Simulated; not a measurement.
# CHN (singlet): trial inputs and their diagnosis at distance N1–C2 = 1.277 Å

4 inputs are run for CHN (singlet) as typed; the log has to tell whether the result can be used and what must change.

Computed with an electronic-structure code, Gaussian basis. Level: the settings change from run to run.

20 further runs of the same task are left out: 16 that didn't finish, 4 set aside as unsound or not needed.

### Step 1. The system

The geometry derives from a PBE0/def2-TZVP stationary point (not a proven minimum). One bond is set to the value named and the two fragments are kept rigid.

3 atoms, charge 0, spin multiplicity 1.

Atoms are counted from 1 here; the program's logs count them from 0.

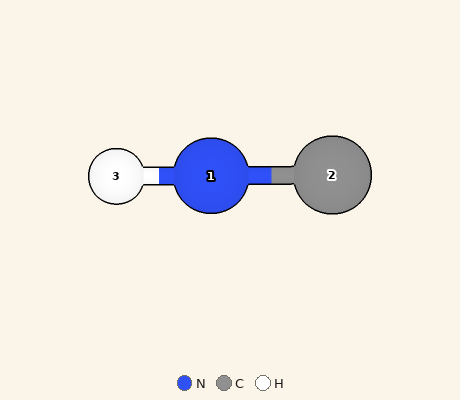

The structure; nitrogen blue, carbon grey, hydrogen white; atoms are numbered from 1 in the order of the file.

### Step 2. Attempt 1

Contents of in.yaml:

```yaml
crystal:
  periodic: [false, false, false]
  atoms:
    - {symbol: N, position_ang: [0.000000, 0.000000, 0.093337]}
    - {symbol: C, position_ang: [0.000000, 0.000000, -1.183663]}
    - {symbol: H, position_ang: [0.000000, 0.000000, 1.090326]}
basis:
  gaussian: {orbitals: cc-pVDZ}
magnetization: {spin_polarized: false}
hamiltonian: {pseudopotentials: {relativity: scalar}}
correlation: {method: dmrg, electrons: valence}
scf: {omitted_lower_state_checks: [cluster_reference]}
```

Started as:

```
> dft run in.yaml --threads 1 --pin off --events-out ev --progress --plain --max-ram 2393MiB
```

Log:

```text
Error: YAML parse error: error: line 11 column 23: unknown variant `dmrg`, expected one of mp2, rpa, ccsd, ccsd_t, bccd, bccd_t, ccsdt, ccsdt_q, ccsdt_q_b, ccsdtq, fci, sc_nevpt2, fic_nevpt4_sd, fic_mrcisd_q, fic_mrcisd_q_relaxed
  --> <input>:11:23
   |
 9 | magnetization: {spin_polarized: false}
10 | hamiltonian: {pseudopotentials: {relativity: scalar}}
11 | correlation: {method: dmrg, electrons: valence}
   |                       ^ unknown variant `dmrg`, expected one of mp2, rpa, ccsd, ccsd_t, bccd, bccd_t, ccsdt, ccsdt_q, ccsdt_q_b, ccsdtq, fci, sc_nevpt2, fic_nevpt4_sd, fic_mrcisd_q, fic_mrcisd_q_relaxed
12 | scf: {omitted_lower_state_checks: [cluster_reference]}
   |
```

Run time: 0.03 s. Hardware: 1 thread of Arm Neoverse V2, shared host.

What is wrong: The run was refused. The method's name isn't one that the program knows. To mend it, name one from the list in the message.

### Step 3. Attempt 2

Contents of in.yaml:

```yaml
crystal:
  periodic: [false, false, false]
  atoms:
    - {symbol: N, position_ang: [0.000000, 0.000000, 0.093337]}
    - {symbol: C, position_ang: [0.000000, 0.000000, -1.183663]}
    - {symbol: H, position_ang: [0.000000, 0.000000, 1.090326]}
basis:
  gaussian: {orbitals: 6-31G}
magnetization: {spin_polarized: false}
correlation: {method: fic_mrcisd_q, electrons: outside_noble_gas, diis_vectors: 12}
accuracy: high
```

Launched as before.

Log:

```text
Error: "diis_vectors" apply only to coupled cluster; leave them out
```

It took 0.03 s on 1 thread of Arm Neoverse V2, shared host.

Diagnosis: The run was refused. It says: «"diis_vectors" apply only to coupled cluster».

### Step 4. Attempt 3

Contents of in.yaml:

```yaml
crystal:
  periodic: [false, false, false]
  atoms:
    - {symbol: N, position_ang: [0.000000, 0.000000, 0.093337]}
    - {symbol: C, position_ang: [0.000000, 0.000000, -1.183663]}
    - {symbol: H, position_ang: [0.000000, 0.000000, 1.090326]}
basis:
  gaussian: {orbitals: 6-31G}
magnetization: {spin_polarized: false}
correlation: {method: bccd, electrons: all}
scf: {omitted_lower_state_checks: [cluster_reference]}
multiplicity: 3
```

Launched as before.

Log:

```text
Error: YAML parse error: error: line 12 column 1: unknown field `multiplicity`, expected one of crystal, accuracy, basis, kpoints, hamiltonian, magnetization, projection, total_charge, correlation, batch, efield, external_charges, scf, relax, neb, saddle, md, ramp, phonons, dielectric, real_time, elastic, magnetic_configurations, gw, evaluate, workflow, output, checkpoint, execution
  --> <input>:12:1
   |
10 | correlation: {method: bccd, electrons: all}
11 | scf: {omitted_lower_state_checks: [cluster_reference]}
12 | multiplicity: 3
   | ^ unknown field `multiplicity`, expected one of crystal, accuracy, basis, kpoints, hamiltonian, magnetization, projection, total_charge, correlation, batch, efield, external_charges, scf, relax, neb, saddle, md, ramp, phonons, dielectric, real_time, elastic, magnetic_configurations, gw, evaluate, workflow, output, checkpoint, execution
```

Run time: 0.03 s. Hardware: 1 thread of Arm Neoverse V2, shared host.

**Diagnosis.** The run was refused. The input holds a key that the program doesn't read here. Fix: remove it or spell it as the reference does.

### Step 5. Attempt 4

Contents of in.yaml:

```yaml
crystal:
  periodic: [false, false, false]
  atoms:
    - {symbol: N, position_ang: [0.000000, 0.000000, 0.093337]}
    - {symbol: C, position_ang: [0.000000, 0.000000, -1.183663]}
    - {symbol: H, position_ang: [0.000000, 0.000000, 1.090326]}
basis:
  gaussian: {orbitals: 6-31G}
magnetization: {spin_polarized: false}
correlation: {method: mp2, frozen_orbitals: {"N": 0}}
output: {forces: true}
```

Same command.

Log:

```text
Functional definition: HF
  name "HF"
  cite "Fock, Z. Phys. 61, 126 (1930) doi:10.1007/BF01340294"
  parent pbe
  exchange = exact_x
  correlation = 0
Error: "frozen_orbitals" has no count for C
```

Run time: 0.03 s. Hardware: 1 thread of Arm Neoverse V2, shared host.

Diagnosis: The run was refused. The frozen-orbital counts are incomplete or too large. Cure: leave frozen_orbitals out, or give each element a count that its core has.

### Step 6. How the runs ended

| attempt | level | ended | cause | time |
| --- | --- | --- | --- | --- |
| 1 | 'dmrg'/cc-pVDZ | refused | the method's name isn't one that the program knows | 0.03 s |
| 2 | 'fic_mrcisd_q'/6-31G | refused | "diis_vectors" apply only to coupled cluster | 0.03 s |
| 3 | BCCD on RHF/6-31G | refused | the input holds a key that the program doesn't read here | 0.03 s |
| 4 | MP2 on RHF/6-31G | refused | the frozen-orbital counts are incomplete or too large | 0.03 s |

4 refused.
